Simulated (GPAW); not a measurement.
# FeHO2 (P2_1): the O K absorption edge, part 2 of 4

What does one-electron theory with a core hole give for the O K edge of FeHO2 (P2_1)?

GPAW 26.7.0; X-ray absorption from dipole matrix elements to empty bands, plane-wave PAW LDA+U.

So far. Step 2 (The field without a hole): The mesh shows a gap of 1.40 eV, so the hole is first treated in a charged cell, without the excited electron. Step 3 (Spectrum without a core hole, O atom 3): Main maxima below 24 eV (height): 1.6 eV (1.08), 7.0 eV (1.12), 11.2 eV (2.58) and 23.7 eV (0.55). A K edge sees empty p states; the first features are O p mixed into the empty d states of the Fe neighbours, and the broad ones above probably into the cations' higher empty bands.

## Step 4: Spectrum without a core hole, O atom 5

This cheap baseline ignores the attraction of the hole: it shows the absorber's empty states as they are in the ground state. The data set with a hole of occupation 0 only carries the core orbital.

The absorber has 1 Fe at 1.99 Å, 1 Fe at 2.01 Å and 2 Fe at 2.08 Å (4-fold, site symmetry 1).

File xas.py:

```python
import numpy as np
from ase import Atoms
from ase.parallel import parprint, paropen
from gpaw import GPAW, PW, FermiDirac, Mixer, MixerDif, setup_paths
from gpaw.test import gen
setup_paths.insert(0, '.')
gen('O', name='nch1s', xcname='LDA', corehole=(1, 0, 0), write_xml=True)
from gpaw.mpi import world
world.barrier()

atoms = Atoms('Fe2O4H2',
    cell=[[3.05396815, 0, 0],
     [0, 3.93189052, 0],
     [-1.52634632, 0, 6.15132029]],
    scaled_positions=[[0.82305606, 0.25250515, 0.14513776],
     [0.17694394, 0.75250515, 0.85486224],
     [0.42932454, 0.2520876, 0.35895852],
     [0.57067546, 0.7520876, 0.64104148],
     [0.2082264, 0.25041639, 0.91600252],
     [0.7917736, 0.75041639, 0.08399748],
     [0.48230278, 0.05935386, 0.46552157],
     [0.51769722, 0.55935386, 0.53447843]],
    magmoms=[4.0, -4.0, 0.0, 0.0, 0.0, 0.0, 0.0, 0.0],
    pbc=True)
atoms.calc = calc = GPAW(legacy_gpaw=True, mode=PW(500, force_complex_dtype=True), xc='LDA', setups={'Fe': ':d,4', 4: 'nch1s'},
    kpts={'size': (6, 4, 3), 'gamma': True}, occupations=FermiDirac(0.02),
    charge=0, mixer=MixerDif(0.05, 8, 50), maxiter=150,
    convergence={'density': 0.0001, 'eigenstates': 1e-6}, txt='scf.txt')
energy = atoms.get_potential_energy() + calc.get_reference_energy()
ef = calc.get_fermi_level()
out = dict(energy=energy, fermi=ef, forces=atoms.get_forces().tolist(), magmoms=atoms.get_magnetic_moments().tolist())
parprint(f'all-electron energy {energy:.4f} eV, Fermi level {ef:.4f} eV')
ev = np.array([[calc.get_eigenvalues(k, s) for k in range(len(calc.get_ibz_k_points()))] for s in range(calc.get_number_of_spins())])
out['homo'], out['lumo'], out['counts'] = ev[ev < ef].max(), ev[ev > ef].min(), sorted(set((ev < ef).sum((0, 2)).tolist()))
out['filled'] = (ev[:, 0] < ef).sum(1).tolist()

from ase.units import Ha
from gpaw.xas import dipole_matrix_elements
nb = int(calc.get_number_of_electrons() / 2) + 57
top, nb = nb, nb + 8 + nb // 12
nscf = calc.fixed_density(kpts={'size': (5, 4, 3), 'gamma': True}, nbands=nb,
    convergence={'bands': top, 'eigenstates': 5e-3}, maxiter=60, txt='nscf.txt')
cell = atoms.cell.array
ops = [cell.T @ U.T @ np.linalg.inv(cell.T) for U in nscf.wfs.kd.symmetry.op_scc]
filled = [21, 21]  # bands filled in the ground state, by spin
E = np.arange(-25, 34, 0.1)
fwhm = np.interp(E, [4, 25], [0.9, 3.5])
Y, X, zero, highest = 0, 0, 1e9, 1e9
for spin in range(nscf.get_number_of_spins()):
    wfs = nscf.wfs
    mine = wfs.bd.get_slice()  # this rank's bands
    A = dipole_matrix_elements(wfs.setups[4])
    eps = np.zeros((wfs.kd.nibzkpts, nb))
    d = np.zeros((3, A.shape[1], wfs.kd.nibzkpts, nb), complex)
    for kpt in wfs.kpt_u:
        if kpt.s == spin and 4 in kpt.P_ani:
            eps[kpt.k, mine] = kpt.eps_n * Ha
            d[:, :, kpt.k, mine] = (kpt.weight * wfs.nspins / 2) ** 0.5 * np.inner(A, kpt.P_ani[4])
    world.sum(eps)
    world.sum(d)
    T = np.einsum('amkn,bmkn->abkn', d, d.conj()).real
    T = sum(np.einsum('ai,ijkn,bj->abkn', R, T, R) for R in ops) / len(ops)
    empty = np.ones_like(eps, bool) & (np.arange(nb) >= filled[spin])
    zero, highest = min(zero, eps[empty].min()), min(highest, eps[:, top - 1].min())
    lines = [(eps, T, empty)] if spin == 0 else lines + [(eps, T, empty)]
for eps, T, empty in lines:
    f = np.einsum('aakn->akn', T).reshape(3, -1)
    x = eps.ravel() - zero
    w = np.interp(x, E, fwhm) / 2.35482
    g = np.exp(-0.5 * ((E[:, None] - x) / w) ** 2) / (w * (2 * np.pi) ** 0.5)
    Y = Y + (f * empty.ravel()) @ g.T
    X = X + (f * ~empty.ravel()) @ g.T
out.update(E=E.round(2).tolist(), xas=Y.tolist(), xes=X.tolist(), zero=zero, valid=highest - zero, nk=len(eps), nb=nb)
for i in range(0, len(E), 10):
    parprint(f'{E[i]:7.2f}', *(f'{v:10.3e}' for v in Y[:, i]))
import json
with paropen('out.json', 'w') as f:
    json.dump(out, f)
```

Launch:

```
$ OMP_NUM_THREADS=1 mpirun -n 4 gpaw python xas.py
```

Numbers of over 12 decimals in the logs are rounded to 6 here.

What it wrote:

```text
Input parameters:
  convergence: {density: 0.0001,
                eigenstates: 1e-06}
  kpts: {gamma: True,
         size: (6, 4, 3)}
  maxiter: 150
  mixer: {backend: pulay,
          beta: 0.05,
          method: difference,
          nmaxold: 8,
          weight: 50}
  mode: {ecut: 500.0,
         force_complex_dtype: True,
         name: pw}
  occupations: {fixmagmom: False,
                name: fermi-dirac,
[...]
2s:      -0.872866    -0.873954
2p:      -0.337925    -0.341740
*d:                    0.050276
*f:                    0.077289
-------------------------------
all-electron energy -77307.7676 eV, Fermi level 4.4665 eV
 -25.00 1.725e-252 1.333e-252 1.959e-252
 -24.00 1.023e-242 7.908e-243 1.137e-242
 -23.00 3.870e-233 2.986e-233 4.203e-233
 -22.00 9.333e-224 7.176e-224 9.889e-224
[...]
32.00  1.977e-04  1.718e-04  1.258e-04
  33.00  1.886e-04  1.755e-04  1.391e-04
[key lines of the parts left out:]
Converged after 27 iterations.
Dipole moment: (-0.000004, -1.005272, 0.000009) |e|*Ang
Free energy:    -55.998628
Fermi level: 4.46649
```

Run time: 60 s. Hardware: 4 MPI ranks of Intel Xeon Platinum 8375C at 2.90GHz (Ice Lake), shared host; peak memory 0.37 GiB; 4 min of CPU time.

The O K spectrum, O atom 5, no core hole (energy from the lowest empty level; intensity scaled to a mean of 1 over the first 20 eV; polarised curves are means over the symmetry-equivalent atoms):

| E (eV) | isotropic | ε ∥ x | ε ∥ y | ε ∥ z |
| --- | --- | --- | --- | --- |
| -2.0 | 0.00 | 0.00 | 0.00 | 0.00 |
| -0.5 | 0.07 | 0.04 | 0.07 | 0.10 |
| 1.0 | 1.32 | 1.84 | 0.43 | 1.70 |
| 2.5 | 0.98 | 0.82 | 1.59 | 0.52 |
| 4.0 | 0.16 | 0.13 | 0.18 | 0.19 |
| 5.5 | 0.31 | 0.23 | 0.22 | 0.47 |
| 7.0 | 0.82 | 0.71 | 0.73 | 1.02 |
| 8.5 | 1.22 | 1.10 | 1.13 | 1.43 |
| 10.0 | 1.90 | 2.08 | 2.21 | 1.42 |
| 11.5 | 2.01 | 2.09 | 2.25 | 1.70 |
| 13.0 | 1.52 | 1.50 | 1.69 | 1.38 |
| 14.5 | 0.83 | 0.72 | 0.99 | 0.79 |
| 16.0 | 0.79 | 0.75 | 0.88 | 0.74 |
| 17.5 | 0.62 | 0.62 | 0.68 | 0.55 |
| 19.0 | 0.50 | 0.32 | 0.64 | 0.55 |
| 20.5 | 0.47 | 0.29 | 0.49 | 0.62 |
| 22.0 | 0.43 | 0.38 | 0.34 | 0.56 |
| 23.5 | 0.41 | 0.42 | 0.30 | 0.50 |
| 25.0 | 0.43 | 0.46 | 0.33 | 0.51 |
| 26.5 | 0.50 | 0.54 | 0.39 | 0.58 |
| 28.0 | 0.58 | 0.64 | 0.48 | 0.62 |
| 29.5 | 0.71 | 0.88 | 0.64 | 0.61 |
| 31.0 | 0.85 | 1.08 | 0.84 | 0.63 |

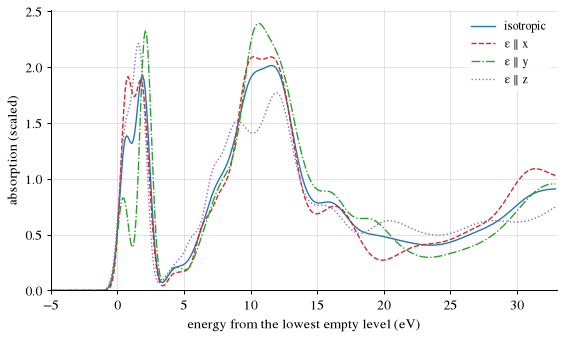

The O K edge, O atom 5, no core hole: main maxima at 0.7, 1.9 and 11.6 eV.

Main maxima below 24 eV (height): 0.7 eV (1.39), 1.9 eV (1.93) and 11.6 eV (2.01). 

The same matrix elements for filled bands give the O K emission of O atom 5 (ground-state approximation; energy from the lowest empty level, largest value 1):

| E (eV) | emission |
| --- | --- |
| -24.0 | 0.00 |
| -22.5 | 0.00 |
| -21.0 | 0.00 |
| -19.5 | 0.00 |
| -18.0 | 0.00 |
| -16.5 | 0.00 |
| -15.0 | 0.00 |
| -13.5 | 0.00 |
| -12.0 | 0.00 |
| -10.5 | 0.00 |
| -9.0 | 0.25 |
| -7.5 | 0.10 |
| -6.0 | 0.53 |
| -4.5 | 0.89 |
| -3.0 | 0.87 |
| -1.5 | 0.28 |
| 0.0 | 0.00 |
| 1.5 | 0.00 |
| 3.0 | 0.00 |

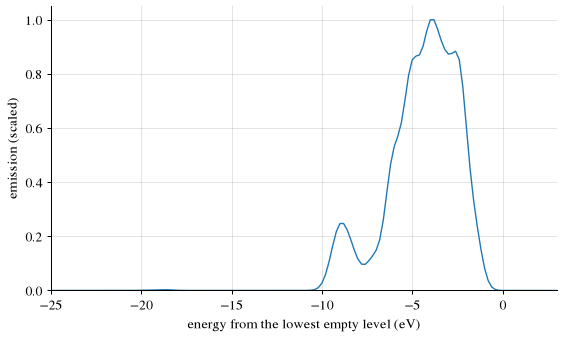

X-ray emission from the filled bands.

Emission maxima: -8.8 eV (0.25) and -3.8 eV (1.00).

## Step 5: Supercell without a hole, the energy reference

The photon energy needs a difference of total energies, so the cell and mesh of the coming hole run are first run without a hole.

File scf.py:

```python
import numpy as np
from ase import Atoms
from ase.parallel import parprint, paropen
from gpaw import GPAW, PW, FermiDirac, Mixer, MixerDif, setup_paths
from gpaw.test import gen
setup_paths.insert(0, '.')
gen('O', name='nch1s', xcname='LDA', corehole=(1, 0, 0), write_xml=True)
from gpaw.mpi import world
world.barrier()

atoms = Atoms('Fe4O8H4',
    cell=[[-3.05396815, 3.93189052, 0],
     [-3.05396815, -3.93189052, 0],
     [1.52762183, 0, 6.15132029]],
    scaled_positions=[[0.78729342, 0.53478827, 0.14513776],
     [0.28729342, 0.03478828, 0.14513776],
     [0.71521172, 0.96270658, 0.85486224],
     [0.21521173, 0.46270658, 0.85486224],
     [0.09086079, 0.83877319, 0.35895852],
     [0.59086079, 0.33877319, 0.35895852],
     [0.41122681, 0.65913921, 0.64104148],
     [0.91122681, 0.15913921, 0.64104148],
     [0.47909626, 0.22867987, 0.91600252],
     [0.97909625, 0.72867987, 0.91600252],
     [0.02132014, 0.27090375, 0.08399748],
     [0.52132013, 0.77090375, 0.08399748],
     [0.02128632, 0.96193246, 0.46552157],
     [0.52128633, 0.46193247, 0.46552157],
     [0.28806753, 0.72871368, 0.53447843],
     [0.78806754, 0.22871368, 0.53447843]],
    magmoms=[4.0, 4.0, -4.0, -4.0, 0.0, 0.0, 0.0, 0.0, 0.0, 0.0, 0.0, 0.0, 0.0, 0.0, 0.0, 0.0],
    pbc=True)
atoms.calc = calc = GPAW(legacy_gpaw=True, mode=PW(500, force_complex_dtype=True), xc='LDA', setups={'Fe': ':d,4', 4: 'nch1s'},
    kpts={'size': (3, 3, 2), 'gamma': True}, occupations=FermiDirac(0.02),
    charge=0, mixer=MixerDif(0.05, 8, 50), maxiter=150,
    convergence={'density': 0.0001, 'eigenstates': 1e-6}, txt='scf.txt')
energy = atoms.get_potential_energy() + calc.get_reference_energy()
ef = calc.get_fermi_level()
out = dict(energy=energy, fermi=ef, forces=atoms.get_forces().tolist(), magmoms=atoms.get_magnetic_moments().tolist())
parprint(f'all-electron energy {energy:.4f} eV, Fermi level {ef:.4f} eV')
ev = np.array([[calc.get_eigenvalues(k, s) for k in range(len(calc.get_ibz_k_points()))] for s in range(calc.get_number_of_spins())])
out['homo'], out['lumo'], out['counts'] = ev[ev < ef].max(), ev[ev > ef].min(), sorted(set((ev < ef).sum((0, 2)).tolist()))
out['filled'] = (ev[:, 0] < ef).sum(1).tolist()
import json
with paropen('out.json', 'w') as f:
    json.dump(out, f)
```

Launch:

```
$ OMP_NUM_THREADS=1 mpirun -n 4 gpaw python scf.py
```

What it wrote:

```text
Input parameters:
  convergence: {density: 0.0001,
                eigenstates: 1e-06}
  kpts: {gamma: True,
         size: (3, 3, 2)}
  maxiter: 150
  mixer: {backend: pulay,
          beta: 0.05,
          method: difference,
          nmaxold: 8,
          weight: 50}
  mode: {ecut: 500.0,
         force_complex_dtype: True,
         name: pw}
  occupations: {fixmagmom: False,
                name: fermi-dirac,
[...]
2s(2) :    -0.872866     1.079797
*s    :     0.127134
2p(4) :    -0.337925     0.876472
*p    :     0.662075
*d    :     0.000000
--------------------------------

Diagonalizing with gridspacing h=0.050

state   all-electron     PAW
-------------------------------
2s:      -0.872866    -0.873954
2p:      -0.337925    -0.341740
*d:                    0.050276
*f:                    0.077289
-------------------------------
all-electron energy -154615.5121 eV, Fermi level 4.5123 eV
[key lines of the parts left out:]
Converged after 19 iterations.
Dipole moment: (-0.392262, -1.877537, 0.000004) |e|*Ang
Free energy:   -111.974234
Fermi level: 4.51232
```

Elapsed: 51 s, on 4 MPI ranks; peak memory 0.29 GiB.

Reference energy: -154615.512 eV with the cores included.

(Continued in part 3 of 4.)

[Banner, clock and machine lines of the logs are left out without a mark of their own.]

[Logs are printed without paths, hosts, clocks, repeated set-up lines and the standing remarks that a program may print on its own settings, such as how far it seeks lower states.]

[Hosts, paths, dates, database ids (printed as entryN), source tags and the programs' standing remarks are cut or masked in the printed files.]

[Lists of maxima count a maximum above −3 eV only where it reaches 4 % of the highest in the window and stands out from its surroundings by 2 % of it (1.5 % where it reaches 55 %); shoulders and weaker maxima are passed over, and of the rest the first, up to two pre-edge ones and the few strongest are named.]
